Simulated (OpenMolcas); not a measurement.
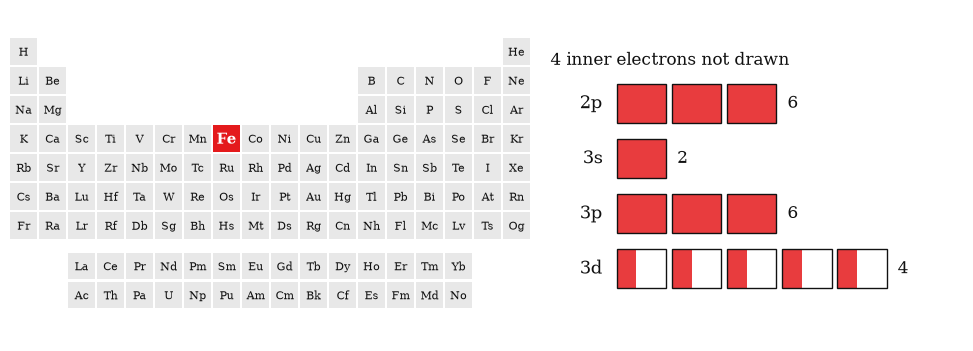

Left, the place of iron in the periodic table; right, the outer shells of the leading configuration of the lowest level: a box for each of the 2l + 1 orbitals, shaded by the share of the shell that is filled, with the electron count at the right.

## Run report: Fe⁴⁺, multiconfigurational calculation (part 1 of 2)

- system: Fe⁴⁺, among 4 point charges of −2.5 e at 1.62 Å, tetrahedron (Td), whose field is part of the energies.
- method: state-averaged CASSCF, active space 4 electrons in the shell 3d, basis ANO-RCC-VDZP, DKH2 scalar Hamiltonian, spin-orbit coupling by RASSI with atomic mean-field integrals (OpenMolcas)

## Summary

| quantity | value |
| --- | --- |
| outcome | converged |
| energy of the lowest spin-free term | −1280.58086 hartree |
| energy of the lowest spin-orbit level | −1280.58298 hartree |
| largest spread among components of a term | 0.0 cm⁻¹ |
| hardware | 1 thread of Arm Neoverse V2, 24 GiB of memory available, shared host |
| wall time | 20 s |

## Remarks

Without dynamic correlation the splittings between terms come out too large, often by 20 to 50 %. To bear in mind: point charges lack covalency, field too small at true ligand charges.

## The input
```
&GATEWAY
Coord
1

Fe 0.0 0.0 0.0
Basis=ANO-RCC-VDZP
Group=NoSym
NoMove
AngMom=0.0 0.0 0.0
AMFI
XField
4 Angstrom 0
0.935307 0.935307 0.935307 -2.500000
0.935307 -0.935307 -0.935307 -2.500000
-0.935307 0.935307 -0.935307 -2.500000
-0.935307 -0.935307 0.935307 -2.500000
&SEWARD
&RASSCF
FileOrb=start.orb
Symmetry=1
Spin=5
nActEl=4 0 0
Inactive=9
Ras2=5
CIRoot=5 5 1
SDav=5
CIMx=300
Iter=120 100
PrWF=0.3
OrbListing=Nothing
MaxOrb=0
>>> COPY $Project.JobIph JOB001
&RASSCF
FileOrb=start.orb
Symmetry=1
Spin=3
nActEl=4 0 0
Inactive=9
Ras2=5
CIRoot=45 45 1
SDav=45
CIMx=300
Iter=120 100
PrWF=0.3
OrbListing=Nothing
MaxOrb=0
>>> COPY $Project.JobIph JOB002
&RASSCF
FileOrb=start.orb
Symmetry=1
Spin=1
nActEl=4 0 0
Inactive=9
Ras2=5
CIRoot=50 50 1
SDav=50
CIMx=300
Iter=120 100
PrWF=0.3
OrbListing=Nothing
MaxOrb=0
>>> COPY $Project.JobIph JOB003
&RASSI
NrOfJobIphs=3 5 45 50
1 2 3 4 5
1 2 3 4 5 6 7 8 9 10 11 12 13 14 15 16 17 18 19 20 21 22 23 24 25 26 27
28 29 30 31 32 33 34 35 36 37 38 39 40 41 42 43 44 45
1 2 3 4 5 6 7 8 9 10 11 12 13 14 15 16 17 18 19 20 21 22 23 24 25 26 27
28 29 30 31 32 33 34 35 36 37 38 39 40 41 42 43 44 45 46 47 48 49 50
IphNames
JOB001
JOB002
JOB003
EJob
SpinOrbit
DIPRint=1.0
SOCoupling=1000.0
Subsets=2
Property=9
'ANGMOM' 1 'ANGMOM' 2 'ANGMOM' 3 'MLTPL  1' 1 'MLTPL  1' 2 'MLTPL  1' 3
'AMFI' 1 'AMFI' 2 'AMFI' 3
SOProperty=3
'ANGMOM' 1 'ANGMOM' 2 'ANGMOM' 3
```

The file start.orb holds starting orbitals from an earlier step. A driver script formed the levels outside the program, from RASSI's spin-orbit matrix and the active-space energies, averaged over the components of each term or state.

Run as:
```bash
OMP_NUM_THREADS=1 MOLCAS_MEM=1689 MOLCAS_PROJECT=a pymolcas a.inp > a.log  # once for each step of the input, in one work folder
```

## Log (extracts)
```
--- SEWARD ---
Basis set label: FE.ANO-RCC...5S4P2D1F.

      Electronic valence basis set:
      ------------------
      Associated Effective Charge  26.000000 au
      Associated Actual Charge     26.000000 au
      Nuclear Model: Point charge

      Shell  nPrim  nBasis  Cartesian Spherical Contaminant
         s      21       5        X
         p      15       4        X
         d      10       2                 X
         f       6       1                 X
                  Relativistic Douglas-Kroll-Hess integrals:
                    - DKH order of Hamiltonian: 2
                    - DKH order of Properties : 0
                  Atomic mean-field integrals
--- RASSCF ---
Wave function specifications:
      -----------------------------

      Number of closed shell electrons          18
      Number of electrons in active shells       4
      Max number of holes in RAS1 space          0
      Max nr of electrons in RAS3 space          0
      Number of inactive orbitals                9
      Number of active orbitals                  5
      Number of secondary orbitals              20
      Spin quantum number                      2.0
      State symmetry                             1
Orbital specifications:
      -----------------------

      Symmetry species                           1
                                                 a
      Frozen orbitals                            0
      Inactive orbitals                          9
      Active orbitals                            5
      RAS1 orbitals                              0
      RAS2 orbitals                              5
      RAS3 orbitals                              0
      Secondary orbitals                        20
      Deleted orbitals                           0
      Number of basis functions                 34
      Number of CSFs                             5
      Number of root(s) required                 5
      Iter CI   SX   CI       RASSCF       Energy    max ROT     max BLB   max BLB  Level Ln srch  Step   QN
          iter iter root      energy       change     param      element    value   shift minimum  type update
 Nr of preliminary CI iterations:   1
      Total energies have been shifted. Add                -1000.00 au
        1   1    8    0  -280.00505438    0.00E+00  -2.37E-01*   7  20 1 -6.51E-01*  0.00   0.00    SX    NO
        2   1    7    0  -280.55570189   -5.51E-01* -2.52E-02    9  22 1  2.39E-01*  0.34   0.00    SX    NO
        3   1    7    0  -280.57427046   -1.86E-02*  1.51E-02    9  22 1 -2.18E-02*  0.26   0.00    SX    NO
        4   1    7    0  -280.57543962   -1.17E-03*  3.58E-03    9  22 1  1.55E-02*  0.28   0.00    SX    NO
        5   1    6    0  -280.57555722   -1.18E-04*  1.05E-03    9  22 1 -3.78E-03*  0.27   0.77    QN   YES
        6   1    5    0  -280.57557054   -1.33E-05*  7.78E-05    9  10 1  2.70E-04*  0.28   1.02    QN   YES
        7   1    4    0  -280.57557064   -1.03E-07*  3.76E-05    7  11 1  9.07E-05   0.28   1.39    QN   YES
        8   1    4    0  -280.57557065   -1.11E-08* -1.95E-06    9  22 1 -5.40E-06   0.28   1.03    QN   YES
        9   1    3    0  -280.57557065   -6.39E-11  -4.50E-07    7  20 1 -1.26E-06   0.28   1.19    QN   YES
      Convergence after  9 iterations
       10   1    3    0  -280.57557065   -1.14E-12  -4.50E-07    9  23 1 -3.11E-08   0.28   1.19    QN   YES
      Natural orbitals and occupation numbers for root  1
      sym 1:   1.000000  -0.000000   1.000000   1.000000   1.000000
      Natural orbitals and occupation numbers for root  2
      sym 1:   1.000000   1.000000   1.000000  -0.000000   1.000000
      Natural orbitals and occupation numbers for root  3
      sym 1:   0.000000   1.000000   1.000000   1.000000   1.000000
::    RASSCF root number  1 Total energy:  -1280.58086441
::    RASSCF root number  2 Total energy:  -1280.58086441
::    RASSCF root number  3 Total energy:  -1280.58086441
::    RASSCF root number  4 Total energy:  -1280.56763001
::    RASSCF root number  5 Total energy:  -1280.56763001
--- RASSCF ---
Wave function specifications:
      -----------------------------

      Number of closed shell electrons          18
      Number of electrons in active shells       4
      Max number of holes in RAS1 space          0
      Max nr of electrons in RAS3 space          0
      Number of inactive orbitals                9
      Number of active orbitals                  5
      Number of secondary orbitals              20
      Spin quantum number                      1.0
      State symmetry                             1
Orbital specifications:
      -----------------------

      Symmetry species                           1
                                                 a
      Frozen orbitals                            0
      Inactive orbitals                          9
      Active orbitals                            5
      RAS1 orbitals                              0
      RAS2 orbitals                              5
      RAS3 orbitals                              0
      Secondary orbitals                        20
      Deleted orbitals                           0
      Number of basis functions                 34
      Number of CSFs                            45
      Number of root(s) required                45
      Iter CI   SX   CI       RASSCF       Energy    max ROT     max BLB   max BLB  Level Ln srch  Step   QN
          iter iter root      energy       change     param      element    value   shift minimum  type update
 Nr of preliminary CI iterations:   1
      Total energies have been shifted. Add                -1000.00 au
        1   1    7    0  -280.38916978    0.00E+00   1.38E-02   12  25 1 -1.74E-02*  0.27   0.00    SX    NO
        2   1    6    0  -280.39020582   -1.04E-03* -1.94E-03    7  20 1 -1.38E-02*  0.26   0.00    SX    NO
        3   1    6    0  -280.39027313   -6.73E-05*  1.08E-03    7  20 1  2.16E-03*  0.26   0.00    SX    NO
        4   1    6    0  -280.39027924   -6.12E-06*  2.77E-04    7  20 1 -1.11E-03*  0.26   0.00    SX    NO
        5   1    5    0  -280.39027986   -6.18E-07*  7.81E-05    7  20 1  2.95E-04*  0.26   0.76    QN   YES
        6   1    4    0  -280.39027993   -7.30E-08* -2.74E-06    7  11 1 -9.71E-06   0.26   1.01    QN   YES
        7   1    3    0  -280.39027993   -1.80E-10  -1.04E-06    7  11 1 -2.77E-06   0.26   1.31    QN   YES
      Convergence after  7 iterations
        8   1    3    0  -280.39027993   -1.30E-11  -1.04E-06    7  20 1  1.81E-07   0.26   1.31    QN   YES
      Natural orbitals and occupation numbers for root  1
      sym 1:   0.247210   1.696361   0.260426   0.823192   0.972811
      Natural orbitals and occupation numbers for root  2
      sym 1:   0.829036   0.964715   0.254859   0.247388   1.704002
      Natural orbitals and occupation numbers for root  3
      sym 1:   1.704211   0.254741   0.247358   0.829197   0.964493
::    RASSCF root number  1 Total energy:  -1280.46595953
::    RASSCF root number  2 Total energy:  -1280.46595953
::    RASSCF root number  3 Total energy:  -1280.46595953
::    RASSCF root number  4 Total energy:  -1280.46031854
::    RASSCF root number  5 Total energy:  -1280.46031854
::    RASSCF root number  6 Total energy:  -1280.46031854
::    RASSCF root number  7 Total energy:  -1280.45428927
::    RASSCF root number  8 Total energy:  -1280.45428927
::    RASSCF root number  9 Total energy:  -1280.45428927
::    RASSCF root number 10 Total energy:  -1280.44973384
::    RASSCF root number 11 Total energy:  -1280.44973384
::    RASSCF root number 12 Total energy:  -1280.44146265
::    RASSCF root number 13 Total energy:  -1280.44146265
::    RASSCF root number 14 Total energy:  -1280.44146265
::    RASSCF root number 15 Total energy:  -1280.43778553
::    RASSCF root number 16 Total energy:  -1280.43778553
::    RASSCF root number 17 Total energy:  -1280.43778553
::    RASSCF root number 18 Total energy:  -1280.43210324
::    RASSCF root number 19 Total energy:  -1280.43210324
::    RASSCF root number 20 Total energy:  -1280.43210324
::    RASSCF root number 21 Total energy:  -1280.43042201
::    RASSCF root number 22 Total energy:  -1280.42721789
::    RASSCF root number 23 Total energy:  -1280.42721789
::    RASSCF root number 24 Total energy:  -1280.42721789
::    RASSCF root number 25 Total energy:  -1280.42164250
::    RASSCF root number 26 Total energy:  -1280.42164250
::    RASSCF root number 27 Total energy:  -1280.41411948
::    RASSCF root number 28 Total energy:  -1280.41379546
::    RASSCF root number 29 Total energy:  -1280.41379546
::    RASSCF root number 30 Total energy:  -1280.41379546
--- RASSCF ---
Wave function specifications:
      -----------------------------

      Number of closed shell electrons          18
      Number of electrons in active shells       4
      Max number of holes in RAS1 space          0
      Max nr of electrons in RAS3 space          0
      Number of inactive orbitals                9
      Number of active orbitals                  5
      Number of secondary orbitals              20
      Spin quantum number                      0.0
      State symmetry                             1
Orbital specifications:
      -----------------------

      Symmetry species                           1
                                                 a
      Frozen orbitals                            0
      Inactive orbitals                          9
      Active orbitals                            5
      RAS1 orbitals                              0
      RAS2 orbitals                              5
      RAS3 orbitals                              0
      Secondary orbitals                        20
      Deleted orbitals                           0
      Number of basis functions                 34
      Number of CSFs                            50
      Number of root(s) required                50
      Iter CI   SX   CI       RASSCF       Energy    max ROT     max BLB   max BLB  Level Ln srch  Step   QN
          iter iter root      energy       change     param      element    value   shift minimum  type update
 Nr of preliminary CI iterations:   1
      Total energies have been shifted. Add                -1000.00 au
        1   1    6    0  -280.29820010    0.00E+00  -5.13E-03   13  26 1 -6.68E-03*  0.26   0.00    SX    NO
        2   1    6    0  -280.29847065   -2.71E-04*  7.22E-04    7  20 1 -7.19E-03*  0.25   0.00    SX    NO
        3   1    6    0  -280.29848884   -1.82E-05*  4.04E-04    7  20 1  1.14E-03*  0.25   0.00    SX    NO
        4   1    5    0  -280.29849051   -1.67E-06* -1.04E-04    7  20 1 -5.90E-04*  0.25   0.00    SX    NO
        5   1    5    0  -280.29849068   -1.72E-07*  2.98E-05    7  20 1  1.58E-04*  0.25   0.76    QN   YES
        6   1    3    0  -280.29849070   -2.07E-08*  8.35E-07    7  20 1 -3.94E-06   0.25   1.01    QN   YES
        7   1    3    0  -280.29849070   -3.27E-11  -1.99E-07    7  20 1 -8.52E-07   0.25   1.19    QN   YES
      Convergence after  7 iterations
        8   1    3    0  -280.29849070   -1.36E-12  -1.99E-07    7  20 1  4.92E-08   0.25   1.19    QN   YES
      Natural orbitals and occupation numbers for root  1
      sym 1:   0.118913   1.821631   0.118913   0.118913   1.821631
      Natural orbitals and occupation numbers for root  2
      sym 1:   0.176542   1.087425   0.904596   0.079876   1.751561
      Natural orbitals and occupation numbers for root  3
      sym 1:   1.745570   0.080421   0.182437   0.898155   1.093416
::    RASSCF root number  1 Total energy:  -1280.41747644
::    RASSCF root number  2 Total energy:  -1280.40870515
::    RASSCF root number  3 Total energy:  -1280.40870515
::    RASSCF root number  4 Total energy:  -1280.40870515
::    RASSCF root number  5 Total energy:  -1280.40026754
::    RASSCF root number  6 Total energy:  -1280.40026754
::    RASSCF root number  7 Total energy:  -1280.40026754
::    RASSCF root number  8 Total energy:  -1280.39251240
::    RASSCF root number  9 Total energy:  -1280.39251240
::    RASSCF root number 10 Total energy:  -1280.38882080
::    RASSCF root number 11 Total energy:  -1280.38849277
::    RASSCF root number 12 Total energy:  -1280.38794490
::    RASSCF root number 13 Total energy:  -1280.38794490
::    RASSCF root number 14 Total energy:  -1280.38794490
::    RASSCF root number 15 Total energy:  -1280.38440181
::    RASSCF root number 16 Total energy:  -1280.38440181
::    RASSCF root number 17 Total energy:  -1280.38440181
::    RASSCF root number 18 Total energy:  -1280.37889369
::    RASSCF root number 19 Total energy:  -1280.37889369
::    RASSCF root number 20 Total energy:  -1280.37135138
::    RASSCF root number 21 Total energy:  -1280.37135138
::    RASSCF root number 22 Total energy:  -1280.37135138
::    RASSCF root number 23 Total energy:  -1280.34854279
::    RASSCF root number 24 Total energy:  -1280.34332899
::    RASSCF root number 25 Total energy:  -1280.34332899
::    RASSCF root number 26 Total energy:  -1280.34332899
::    RASSCF root number 27 Total energy:  -1280.32818577
::    RASSCF root number 28 Total energy:  -1280.32818577
::    RASSCF root number 29 Total energy:  -1280.30279013
::    RASSCF root number 30 Total energy:  -1280.29957904
```

(Continued in part 2.)
